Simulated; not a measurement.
## Optical response of a layer of TeMoS (model structure)

Wanted: the polarisability per area and the absorbance of a TeMoS (model structure) sheet. The cell was made here by substitution or stacking, whether or not such a phase is known.

Program: an electronic-structure code. Level of theory: DFT, PBE, plane-wave PAW, default files, scalar-relativistic, independent-particle optical response without local fields. Results are calculated unless marked as measured.

### Step 1. The starting structure

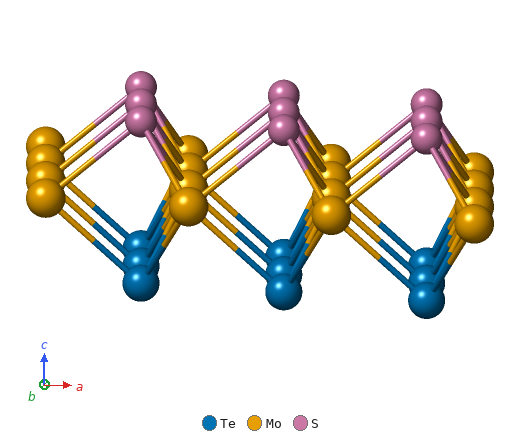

Start, viewed nearly edge on; tellurium blue, molybdenum orange, sulfur pink. 3×3×1 cells are drawn. Bonds to atoms that aren't drawn are left out. Some periodic images of atoms are drawn too.

The cell holds 3 atoms: 1 Te, 1 Mo and 1 S. Its edges and angles: a = 3.392 Å, b = 3.392 Å, c = 30.487 Å, α = 90.0°, β = 90.0°, γ = 120.0°. All Se replaced by Te in a single layer of MoSeS. Vacuum lies along c. The height across the vacuum is the one that the program set for its solve, not the one typed.

### Step 2. Relaxation

Spectra hang on bond lengths, so the cell is first brought to its minimum.

This step: DFT, PBE, plane-wave PAW, default files, scalar-relativistic, relaxation.

The input, input.yaml:

```yaml
crystal:
  lattice:
    - [3.39153674, 0.0, 0.0]
    - [-1.69576837, 2.93715698, 0.0]
    - [0.0, 0.0, 19.20653151]
  atoms:
    - { symbol: Te, position: [0.66666667, 0.33333333, 0.41295691] }
    - { symbol: Mo, position: [0.0, 0.0, 0.50465581] }
    - { symbol: S, position: [0.66666667, 0.33333333, 0.58704309] }
  periodic: [true, true, false]
kpoints:
  mp_grid: { grid: [9, 9, 1] }
scf:
  occupations: { method: fermi_dirac, width: 0.05 }
hamiltonian:
  xc: pbe
  pseudopotentials: { kind: paw }
output:
  forces: true
  stress: true
relax:
  f_tol: 0.02
  max_steps: 50
  cell: {}
```

The run is started by

```
dft run input.yaml --threads 4 --pin off --max-ram 8192MiB --backend cpu --events-out ev --progress --plain --runs-dir out
```

Numbers of over 12 decimals in the logs are rounded to 6 here.

The program printed:

```text
Warning: crystal.periodic: the lattice vector that does not repeat stood 0.000° off the slab's normal, 19.207 Å along it as the deck builds it. The run solves the slab on a vector along the normal, 30.487 Å long, with every atom where it was (on the deck's vector they left 15.86 Å outside them, and the widest stretch free of ions among them is 1.76 Å). A fractional position that the run reports is one of the run's ce [...]
crystal.periodic: the lattice vector that does not repeat stood 0.000° off the slab's normal, 19.207 Å along it as the deck builds it. The run solves the slab on a vector along the normal, 30.487 Å long, with every atom where it was (on the deck's vector they left 15.86 Å outside them, and the widest stretch free of ions among them is 1.76 Å). A fractional position that the run reports is one of the run's cell, which [...]
Engine: dft, x86_64-unknown-linux-gnu
Pseudopotentials: kind: paw
Pseudopotential: Te, paw, valence charge 16, recommended cutoff 420 eV (normal), Te.paw
Pseudopotential: Mo, paw, valence charge 14, recommended cutoff 420 eV (normal), Mo.paw
Pseudopotential: S, paw, valence charge 6, recommended cutoff 420 eV (normal), S.paw
Functional definition: PBE
  parameter kappa = 0.804
  parameter beta = 0.066725
  exchange = pbe_x(kappa = kappa, mu = beta*pi^2/3)
  correlation = pbe_c(beta = beta)
Crystal: 3 atoms, lattice volume = 303.697 Å³
Basis set: ecut = 420 eV, 5957 PW (Γ), exchange–correlation on 48×48×432 points (8 copies of the dense FFT grid, shifted against one another)
Bands: 22, of which v1, the nominal top of the filled ones, is band 18 counted from 1 (17 counted from 0)
Symmetry: 6 space group operations
Space group: P3m1 (ITA 156), of the structure as read, at distance tolerance 6.7e-5 Å
k-points: 12 of 81 (time reversal used)
Non-local potential: Te, projectors of the file, l = 0: 2, l = 1: 2, l = 2: 2, l = 3: 2
Non-local potential: Mo, projectors of the file, l = 0: 3, l = 1: 2, l = 2: 2, l = 3: 1
Non-local potential: S, projectors of the file, l = 0: 2, l = 1: 2, l = 2: 2
PAW form: soft (Blöchl's): semilocal exchange-correlation on the pseudo side does not see the compensation charge
PAW one-centre angular grid: Te, 590 points (default); XC on 64 Gauss nodes
PAW one-centre angular grid: Mo, 590 points (default); XC on 64 Gauss nodes
PAW one-centre angular grid: S, 110 points (default); XC on 64 Gauss nodes
Initial density: superposition of atomic densities (neutral atoms: chi_scale 0, normalization atom), corrected by the library's trained network
Initial wavefunctions: pseudopotential atomic-orbital guess
Functional: x = pbe(κ = 0.804, μ = 0.219515), c = pbe(β = 0.066725)
SCF iter   1: F=—  HF=-12839.376261 eV  |F-HF|=—  |Δ(HF+E_count)|=         —  Δρ=2.65e-3  dr2=8.51e-2  ethr=1.77e-3  ⟨swp⟩=16.2  Hψ=2383  notcnv=0
preconditioner: auto → Resta (q_TF=auto, 1.912 Å⁻¹)  ε∞=2.6  [insulator: Δε(μ)=1.311 eV  Ē_g=7.219 eV  σ=0.050 eV  W_gap=1.00  n_scr=18 (ndim 8)  ℏωp=9.0 eV  f_vac=0.760  D(μ)=0.00/eV (n_scr^D=0)  ε∞_Penn≈2.6  vacuum switching on, ρ_ref=3.8e-3 e/Å³]
SCF iter   2: F=—  HF=-12839.391243 eV  |F-HF|=—  |Δ(HF+E_count)|=   1.50e-2  Δρ=2.55e-3  dr2=1.90e-1  ethr=2.37e-4  ⟨swp⟩=4.2  Hψ=624  notcnv=0
SCF iter   3: F=—  HF=-12839.375738 eV  |F-HF|=—  |Δ(HF+E_count)|=   1.55e-2  Δρ=1.38e-3  dr2=9.77e-3  ethr=2.37e-4  ⟨swp⟩=2.8  Hψ=367  notcnv=0
SCF iter   4: F=—  HF=-12839.378125 eV  |F-HF|=—  |Δ(HF+E_count)|=   2.39e-3  Δρ=4.03e-4  dr2=1.89e-3  ethr=2.71e-5  ⟨swp⟩=3.2  Hψ=472  notcnv=0
SCF iter   5: F=—  HF=-12839.378025 eV  |F-HF|=—  |Δ(HF+E_count)|=   9.97e-5  Δρ=2.09e-4  dr2=5.87e-4  ethr=5.25e-6  ⟨swp⟩=2.8  Hψ=386  notcnv=0
SCF iter   6: F=—  HF=-12839.377961 eV  |F-HF|=—  |Δ(HF+E_count)|=   6.41e-5  Δρ=1.09e-4  dr2=8.56e-5  ethr=1.63e-6  ⟨swp⟩=2.1  Hψ=331  notcnv=0
SCF iter   7: F=—  HF=-12839.377969 eV  |F-HF|=—  |Δ(HF+E_count)|=   7.65e-6  Δρ=1.02e-4  dr2=8.18e-5  ethr=2.38e-7  ⟨swp⟩=2.9  Hψ=541  notcnv=0
SCF iter   8: F=—  HF=-12839.377956 eV  |F-HF|=—  |Δ(HF+E_count)|=   1.33e-5  Δρ=4.46e-5  dr2=1.77e-5  ethr=2.27e-7  ⟨swp⟩=2.5  Hψ=468  notcnv=0
SCF iter   9: F=—  HF=-12839.377953 eV  |F-HF|=—  |Δ(HF+E_count)|=   2.41e-6  Δρ=6.72e-6  dr2=9.21e-7  ethr=4.92e-8  ⟨swp⟩=2.7  Hψ=525  notcnv=0
SCF iter  10: F=-12839.377953 eV  HF=-12839.377953 eV  |F-HF|=1.88e-8  |Δ(HF+E_count)|=   1.32e-7  Δρ=2.96e-6  dr2=2.73e-8  ethr=2.78e-10  ⟨swp⟩=5.9  Hψ=1548  notcnv=0
SCF 1 converged in 10 iterations: F = -12839.377953 eV  dr2 = 2.73e-8
  greatest PAW one-centre occupation: 0.998 electrons in one spin orbital (limit 2), on the Mo atom at site 1 (counted from 0), in its partial waves of l = 0
relax step   1: F+E_penalty+E_count = -12839.37795305 eV  Δ(F+E_penalty+E_count) = +0.000e0 eV  max|allowed force component| = 3.042e0 eV/Å  Δτ_max = 0.0000 Å  P = +0.094 N/m  Ω = 303.697 Å³  fix = [c, alpha, beta]  reactions: c +0.000 N/m  (10 SCF iters, dr2 threshold 1.00e-7 eV, accepted)
Crystal: 3 atoms, lattice volume = 301.872 Å³
Basis set: ecut = 420 eV, 5921 PW (Γ), exchange–correlation on 48×48×432 points (8 copies of the dense FFT grid, shifted against one another)
Initial density: handed on by an earlier stage of this run
Initial wavefunctions: those handed on with the density
iter 1 solved again at ethr=6.98e-4 eV; its pass at ethr=3.10e-3 eV (dr2=2.51e-1 eV) is discarded
SCF iter   1: F=—  HF=-12839.337657 eV  |F-HF|=—  |Δ(HF+E_count)|=         —  Δρ=7.38e-3  dr2=2.51e-1  ethr=6.98e-4  ⟨swp⟩=1.7  Hψ=2252  notcnv=0
preconditioner: auto → Resta (q_TF=auto, 1.914 Å⁻¹)  ε∞=2.6  [insulator: Δε(μ)=0.502 eV  Ē_g=7.079 eV  σ=0.050 eV  W_gap=0.98  n_scr=18 (ndim 8)  ℏωp=9.1 eV  f_vac=0.751  D(μ)=0.03/eV (n_scr^D=0)  ε∞_Penn≈2.6  vacuum switching on, ρ_ref=3.6e-3 e/Å³]
SCF iter   2: F=—  HF=-12839.332647 eV  |F-HF|=—  |Δ(HF+E_count)|=   5.01e-3  Δρ=4.60e-3  dr2=3.68e-1  ethr=6.97e-4  ⟨swp⟩=3.8  Hψ=518  notcnv=0
preconditioner: auto → LDOS  [insulator: Δε(μ)=0.239 eV  Ē_g=6.957 eV  σ=0.050 eV  W_gap=0.74  n_scr=18 (ndim 8)  ℏωp=9.1 eV  f_vac=0.751  D(μ)=0.36/eV (n_scr^D=4)  ε∞_Penn≈2.7  β→1.0]
SCF iter   3: F=—  HF=-12839.304859 eV  |F-HF|=—  |Δ(HF+E_count)|=   2.78e-2  Δρ=1.65e-3  dr2=1.99e-2  ethr=6.97e-4  ⟨swp⟩=3.1  Hψ=479  notcnv=0
SCF iter   4: F=—  HF=-12839.305447 eV  |F-HF|=—  |Δ(HF+E_count)|=   5.87e-4  Δρ=8.88e-4  dr2=5.07e-3  ethr=5.53e-5  ⟨swp⟩=2.8  Hψ=467  notcnv=0
SCF iter   5: F=—  HF=-12839.305091 eV  |F-HF|=—  |Δ(HF+E_count)|=   3.56e-4  Δρ=2.90e-4  dr2=8.87e-4  ethr=1.41e-5  ⟨swp⟩=2.9  Hψ=398  notcnv=0
[...]
Crystal: 3 atoms, lattice volume = 303.422 Å³
iter 1 solved again at ethr=1.63e-4 eV; its pass at ethr=3.10e-3 eV (dr2=5.87e-2 eV) is discarded
SCF iter   1: F=—  HF=-12839.572049 eV  |F-HF|=—  |Δ(HF+E_count)|=         —  Δρ=4.11e-3  dr2=6.15e-2  ethr=1.63e-4  ⟨swp⟩=2.4  Hψ=2118  notcnv=0
preconditioner: auto → Resta (q_TF=auto, 1.912 Å⁻¹)  ε∞=2.6  [insulator: Δε(μ)=0.797 eV  Ē_g=7.182 eV  σ=0.050 eV  W_gap=1.00  n_scr=18 (ndim 8)  ℏωp=9.0 eV  f_vac=0.760  D(μ)=0.00/eV (n_scr^D=0)  ε∞_Penn≈2.6  vacuum switching on, ρ_ref=3.7e-3 e/Å³]
SCF iter   2: F=—  HF=-12839.569605 eV  |F-HF|=—  |Δ(HF+E_count)|=   2.44e-3  Δρ=2.81e-3  dr2=4.65e-2  ethr=1.63e-4  ⟨swp⟩=2.9  Hψ=491  notcnv=0
SCF iter   3: F=—  HF=-12839.564323 eV  |F-HF|=—  |Δ(HF+E_count)|=   5.28e-3  Δρ=1.54e-3  dr2=7.24e-3  ethr=1.29e-4  ⟨swp⟩=2.4  Hψ=405  notcnv=0
SCF iter   4: F=—  HF=-12839.564222 eV  |F-HF|=—  |Δ(HF+E_count)|=   1.01e-4  Δρ=5.53e-4  dr2=3.77e-3  ethr=2.01e-5  ⟨swp⟩=2.8  Hψ=509  notcnv=0
SCF iter   5: F=—  HF=-12839.563987 eV  |F-HF|=—  |Δ(HF+E_count)|=   2.35e-4  Δρ=2.63e-4  dr2=1.89e-4  ethr=1.05e-5  ⟨swp⟩=2.2  Hψ=354  notcnv=0
SCF iter   6: F=—  HF=-12839.563974 eV  |F-HF|=—  |Δ(HF+E_count)|=   1.31e-5  Δρ=7.66e-5  dr2=2.93e-5  ethr=5.25e-7  ⟨swp⟩=4.2  Hψ=624  notcnv=0
SCF iter   7: F=—  HF=-12839.563913 eV  |F-HF|=—  |Δ(HF+E_count)|=   6.05e-5  Δρ=2.39e-5  dr2=3.09e-6  ethr=8.13e-8  ⟨swp⟩=2.2  Hψ=375  notcnv=0
SCF iter   8: F=—  HF=-12839.563906 eV  |F-HF|=—  |Δ(HF+E_count)|=   7.52e-6  Δρ=4.37e-6  dr2=1.19e-7  ethr=8.58e-9  ⟨swp⟩=3.1  Hψ=503  notcnv=0
SCF iter   9: F=—  HF=-12839.563906 eV  |F-HF|=—  |Δ(HF+E_count)|=   5.25e-8  Δρ=1.30e-6  dr2=8.82e-9  ethr=3.32e-10  ⟨swp⟩=3.5  Hψ=624  notcnv=0
SCF iter  10: F=—  HF=-12839.563906 eV  |F-HF|=—  |Δ(HF+E_count)|=   9.29e-9  Δρ=5.04e-7  dr2=1.27e-9  ethr=2.45e-11  ⟨swp⟩=3.1  Hψ=553  notcnv=0
SCF iter  11: F=—  HF=-12839.563906 eV  |F-HF|=—  |Δ(HF+E_count)|=  9.06e-10  Δρ=9.53e-8  dr2=4.15e-11  ethr=3.52e-12  ⟨swp⟩=4.1  Hψ=629  notcnv=0
SCF iter  12: F=-12839.563906 eV  HF=-12839.563906 eV  |F-HF|=3.64e-12  |Δ(HF+E_count)|=  3.60e-10  Δρ=2.98e-8  dr2=5.86e-12  ethr=1.00e-12  ⟨swp⟩=10.8  Hψ=1749  notcnv=0
SCF 3 converged in 12 iterations: F = -12839.563906 eV  dr2 = 5.86e-12
relax step   3: F+E_penalty+E_count = -12839.56390562 eV  Δ(F+E_penalty+E_count) = -1.860e-1 eV  max|allowed force component| = 2.690e-1 eV/Å  Δτ_max = 0.0922 Å  P = -1.024 N/m  Ω = 303.422 Å³  energy of the carried Pulay correction = +9.469e-6 eV  fix = [c, alpha, beta]  reactions: c -0.000 N/m  (12 SCF iters, accepted)
[...]
relax step   4: F+E_penalty+E_count = -12839.56945696 eV  Δ(F+E_penalty+E_count) = -5.551e-3 eV  max|allowed force component| = 8.187e-2 eV/Å  Δτ_max = 0.0108 Å  P = -0.076 N/m  Ω = 299.045 Å³  energy of the carried Pulay correction = +1.611e-4 eV  fix = [c, alpha, beta]  reactions: c -0.000 N/m  (7 SCF iters, dr2 threshold 3.00e-7 eV, accepted)
[...]
relax step   5: F+E_penalty+E_count = -12839.56977593 eV  Δ(F+E_penalty+E_count) = -3.190e-4 eV  max|allowed force component| = 2.634e-2 eV/Å  Δτ_max = 0.0071 Å  P = +0.050 N/m  Ω = 299.312 Å³  energy of the carried Pulay correction = +1.518e-4 eV  fix = [c, alpha, beta]  reactions: c +0.000 N/m  (7 SCF iters, dr2 threshold 3.00e-7 eV, accepted)
[...]
relax step   6: F+E_penalty+E_count = -12839.56980651 eV  Δ(F+E_penalty+E_count) = -3.058e-5 eV  max|allowed force component| = 4.900e-4 eV/Å  Δτ_max = 0.0015 Å  P = -0.001 N/m  Ω = 299.350 Å³  energy of the carried Pulay correction = +1.505e-4 eV  fix = [c, alpha, beta]  reactions: c -0.000 N/m  (5 SCF iters, dr2 threshold 4.33e-8 eV, accepted)
Initial wavefunctions: pseudopotential atomic-orbital guess (no wavefunctions were taken with the density)
iter 1 solved again at ethr=1.07e-7 eV; its pass at ethr=3.10e-3 eV (dr2=3.83e-5 eV) is discarded
SCF iter   1: F=—  HF=-12839.569717 eV  |F-HF|=—  |Δ(HF+E_count)|=         —  Δρ=8.89e-6  dr2=6.38e-8  ethr=1.07e-7  ⟨swp⟩=6.8  Hψ=3594  notcnv=0
SCF iter   2: F=—  HF=-12839.569670 eV  |F-HF|=—  |Δ(HF+E_count)|=   4.71e-5  Δρ=4.69e-6  dr2=7.78e-8  ethr=1.77e-10  ⟨swp⟩=4.6  Hψ=786  notcnv=0
SCF iter   3: F=—  HF=-12839.569670 eV  |F-HF|=—  |Δ(HF+E_count)|=   1.53e-8  Δρ=3.80e-6  dr2=1.59e-7  ethr=1.77e-10  ⟨swp⟩=2.8  Hψ=459  notcnv=0
SCF iter   4: F=—  HF=-12839.569670 eV  |F-HF|=—  |Δ(HF+E_count)|=   9.69e-9  Δρ=1.01e-6  dr2=2.98e-9  ethr=1.77e-10  ⟨swp⟩=2.7  Hψ=333  notcnv=0
SCF iter   5: F=—  HF=-12839.569670 eV  |F-HF|=—  |Δ(HF+E_count)|=  7.89e-10  Δρ=5.10e-7  dr2=8.36e-10  ethr=8.28e-12  ⟨swp⟩=3.8  Hψ=535  notcnv=0
SCF iter   6: F=—  HF=-12839.569670 eV  |F-HF|=—  |Δ(HF+E_count)|=  3.67e-10  Δρ=2.18e-7  dr2=9.92e-11  ethr=2.32e-12  ⟨swp⟩=2.8  Hψ=462  notcnv=0
SCF iter   7: F=-12839.569670 eV  HF=-12839.569670 eV  |F-HF|=8.73e-11  |Δ(HF+E_count)|=  2.15e-10  Δρ=5.35e-8  dr2=1.28e-11  ethr=1.00e-12  ⟨swp⟩=9.5  Hψ=1924  notcnv=0
SCF 7 converged in 7 iterations: F = -12839.569670 eV  dr2 = 1.28e-11
relax step   7: F+E_penalty+E_count = -12839.56966986 eV  Δ(F+E_penalty+E_count) = +1.366e-4 eV  max|allowed force component| = 4.619e-4 eV/Å  Δτ_max = 0.0000 Å  P = -0.001 N/m  Ω = 299.350 Å³  fix = [c, alpha, beta]  reactions: c -0.000 N/m  stress off target by 1.31e-3 N/m on what of the cell is left free  SCF on the basis re-selected at this cell (its energy is not comparable with the rows above)  (7 SCF iters)
basis re-selected at this cell: Δ(F+E_penalty+E_count) = +1.366e-4 eV, ΔP = -0.000 N/m vs the last step (what re-selecting the basis moved, of the pressure what is left beyond the Pulay correction that the steps carried, after the strain that the cell walked since its last selection, with what the two solves' SCF thresholds leave and, on support functions, any second-order correction that the steps lacked; it is no m [...]
SCF converged after 7 iterations
Free energy (F): -12839.569670 eV
Harris-Foulkes:  -12839.569670 eV  (|F-HF|=8.73e-11)
Internal energy: -12839.569667 eV  (E = F + TS)
E sigma→0 (E₀):  -12839.569668 eV
Entropy (-TS):   -0.000003 eV (-0.001 meV/atom)
Fermi energy:    -4.617436 eV
--- Per-component energies (eV) ---
  E_band       = -974.170759
  E_kinetic    = 728.677414
  E_local      = -74453.167473  (includes V_loc(G=0)·N_el)
  E_nonlocal   = -138.678347
  E_hartree    = 36919.432272
  E_xc         = -404.993440
  E_vxc        = -420.753118  (∫ρ·V_xc dr)
  E_paw        = -8464.140243  (= ΣΔE_a)
  E_vpaw       = -529.112936  (= ΣTr[D̂ρ^β])
  E_aug_tail   = -0.000135  (compensation charges beyond the density's cutoff)
  E_ewald      = 32973.300285
  E_smearing   = -0.000003  (= −TS)
  E_closure    = 0.000000  (closes the sum)
  Σ components = -12839.569670   (vs F -12839.569670, Δ=0.00e0)
--- Forces (eV/Å), atoms counted from 1 ---
  atom   1  Te     0.00000000    -0.00000000    -0.00002399
  atom   2  Mo     0.00000000     0.00000000     0.00046208
  atom   3  S     -0.00000000    -0.00000000    -0.00043744
  max |Σ_I F_I| component: 6.48e-7 eV/Å
--- 2D stress c σ (N/m, compression-positive) ---
       -0.001311       0.000000      -0.000000
        0.000000      -0.001311      -0.000000
       -0.000000      -0.000000      -0.000000
  P = ½ c Tr σ = -0.0013 N/m
--- Relaxed structure (6 steps of the walk, 5 accepted, 1 SCFs on fresh bases) ---
  F+E_penalty+E_count = -12839.56966986 eV   max|allowed force component| = 4.619e-4 eV/Å   (the final SCF, on the basis selected at the relaxed cell)
  cell:  # Å, volume = 299.3498 Å³
    - [3.367174, -9.016046817541278e-19, 0]
    - [-1.683587, 2.916058, 0]
    - [0, 0, 30.487183]
  atoms:
    - { symbol: Te, position: [0.666667, 0.333333, 0.258247] }
    - { symbol: Mo, position: [5.2103951021365715e-17, 2.4671622953265834e-17, 0.320693] }
    - { symbol: S, position: [0.666667, 0.333333, 0.368974] }
```

Wall time 8.3 s (4 threads of Intel Xeon 6975P-C (Granite Rapids), shared host); peak memory 0.66 GiB; 29 s of CPU time.

With the open boundary the program solves in a cell lengthened to 30.5 Å along the normal; volumes below are of that cell.

Relaxation path:

```csv
step,energy less that of the first step (eV),largest force component (eV/Å),volume (Å³)
1,0.0000,3.0417,303.70
2,0.0729,2.2557,301.87
3,-0.1860,0.2690,303.42
4,-0.1915,0.0819,299.04
5,-0.1918,0.0263,299.31
6,-0.1919,0.0005,299.35
7*,-0.1917,0.0005,299.35
```

Relaxation steps marked * repeat the geometry before them on a plane-wave basis chosen anew for their cell, so energy and pressure can jump there. Relaxation step 2 was tried and not accepted.

The run keeps the 6 symmetry operations that it works with, so distortions that break them were not tested.

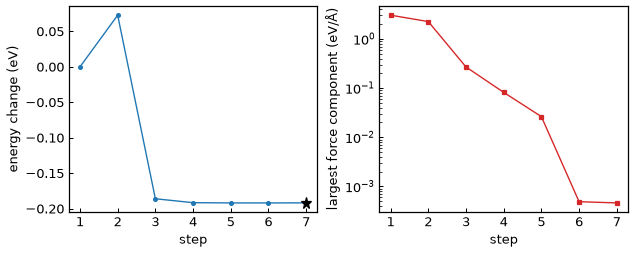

Energy and largest force along the relaxation. Stars mark steps on a basis chosen anew.

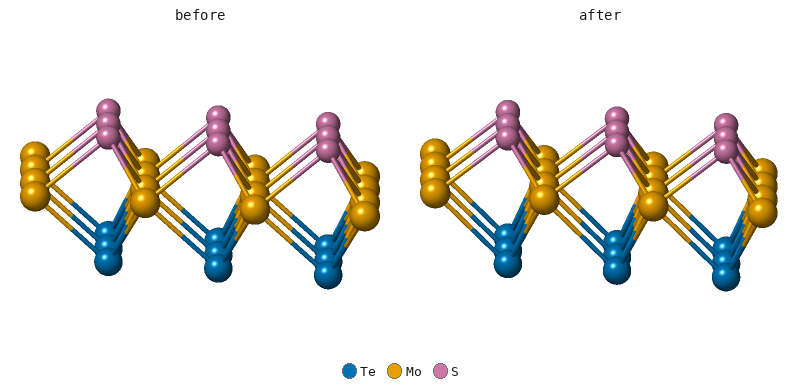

The structure before and after the relaxation, drawn at the same scale. Bonds to atoms that aren't drawn are left out.

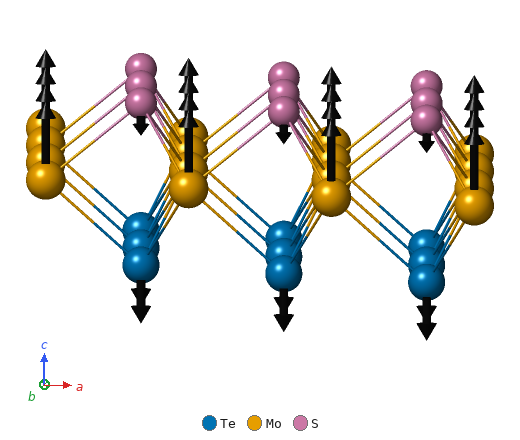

Displacements in the relaxation, exaggerated, measured against the changing cell; the longest in the cell stands for 0.08 Å. Bonds to atoms that aren't drawn are left out. 3×3×1 cells are drawn. Some periodic images of atoms are drawn too.

```csv
cell as run,before,after,change
a (Å),3.392,3.367,-0.7 %
b (Å),3.392,3.367,-0.7 %
```

The atoms that moved most (Å, along periodic axes as changes of fractional coordinates times the final cell, across vacuum about the mean position):

```csv
atom,dx,dy,dz,length
Mo2,0.000,0.000,0.084,0.084
Te1,0.000,0.000,-0.058,0.058
S3,0.000,0.000,-0.026,0.026
```

Final coordinates:

```cif
data_structure
_symmetry_space_group_name_H-M 'P 1'
_symmetry_Int_Tables_number 1
_cell_length_a 3.3672
_cell_length_b 3.3672
_cell_length_c 30.4872
_cell_angle_alpha 90.000
_cell_angle_beta 90.000
_cell_angle_gamma 120.000
_cell_volume 299.35
loop_
_atom_site_label
_atom_site_type_symbol
_atom_site_fract_x
_atom_site_fract_y
_atom_site_fract_z
_atom_site_occupancy
Te1 Te 0.66667 0.33333 0.25825 1
Mo2 Mo 0.00000 0.00000 0.32069 1
S3 S 0.66667 0.33333 0.36897 1
```

The relaxation ends with a largest force component of 4.6e-4 eV/Å.

[end of part 1 of 2]

[Logs are printed without paths, hosts, clocks, repeated set-up lines and the standing remarks that a program may print on its own settings, such as how far it seeks lower states.]

[Hosts, paths, dates, database ids (printed as entryN), source tags and the programs' standing remarks are cut or masked in the printed files.]
